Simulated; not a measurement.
# Monolayer 1T-HfS₂ as photoemission might map it

A single sheet of 1T-HfS₂, cut from the crystal (space group P3̄m1), with relaxed atoms (a = 3.640 Å in the plane). On the left, the states along lines of the zone; on the right, cuts at fixed wave vector, each scaled to its own maximum. Taken from a PBEsol calculation by the program (a plane-wave cutoff of 420 eV and 12 × 12 × 1 k-points). Zero is the highest filled state on the path.

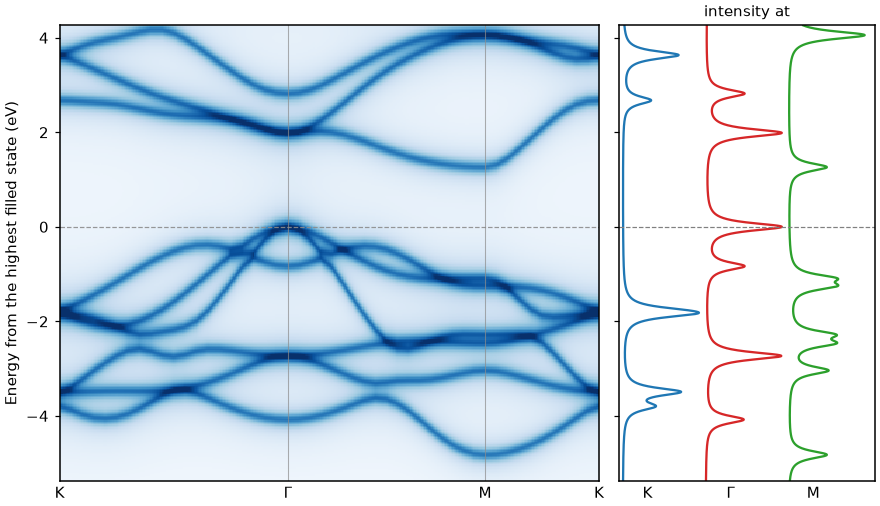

**At which energies does the curve at K peak, counting down from zero?** At −1.82 and −3.49 eV (and deeper ones).

**Is this a metal or does it have a gap?** The highest filled state on the path lies at Γ, the lowest empty one at M: an indirect gap of 1.26 eV, with 1.99 eV for the smallest vertical step, at Γ.

For this picture levels are drawn 200 meV wide (full width at half height), and joined by number between the computed points, so a crossing can look like a narrow gap; dark means much weight. The map holds no matrix elements and no lifetime beyond the drawn width, so a measured spectrum would differ in brightness. Photoemission itself sees only the part below zero. Gaps from this functional are too small as a rule. Spin–orbit coupling is left out; with Hf it would split and shift some states.

Cost of the run (SCF, states at listed k-points and DOS, PBEsol, HfS2, 3 atoms, k-mesh 12×12×1, cutoff 420 eV): 5.5 s of wall time on 4 threads of Arm Neoverse V1, shared host.
